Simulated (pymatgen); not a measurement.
# Simulated X-ray powder pattern of Fe₄CoB₂Si

Fe₄CoB₂Si in the tetragonal space group I4/mcm, with a = 5.475 Å and c = 10.290 Å (computed by DFT). The X-ray powder pattern was calculated from the crystal structure from 0° to 55° for X-rays of 1.39222 Å (kinematic theory, neutral, spherical atoms, the atoms at rest). Lines under 2 % of the strongest are left out.

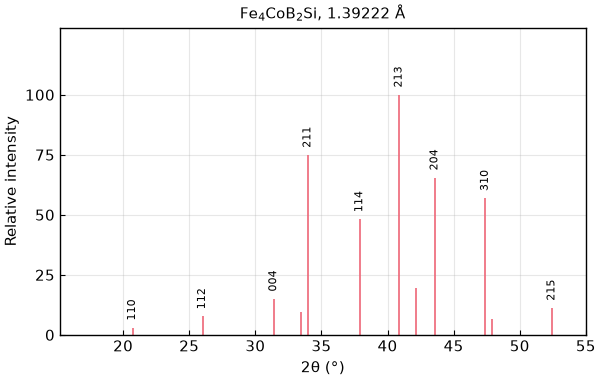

The highest line, (213), stands at 2θ = 40.89° (d = 1.993 Å). The next strongest, (211) at 33.98°, reaches 75 % of it. The lines (004) and (006) are orders of reflection by the same planes, stacked along the long c axis. Towards low angles the pattern ends with (110) at 20.71°, from planes 3.872 Å apart.

Cost of the run (pymatgen, X-ray powder pattern, Fe4CoSiB2): 1.6 s of wall time on 1 thread of Arm Neoverse V1, shared host.
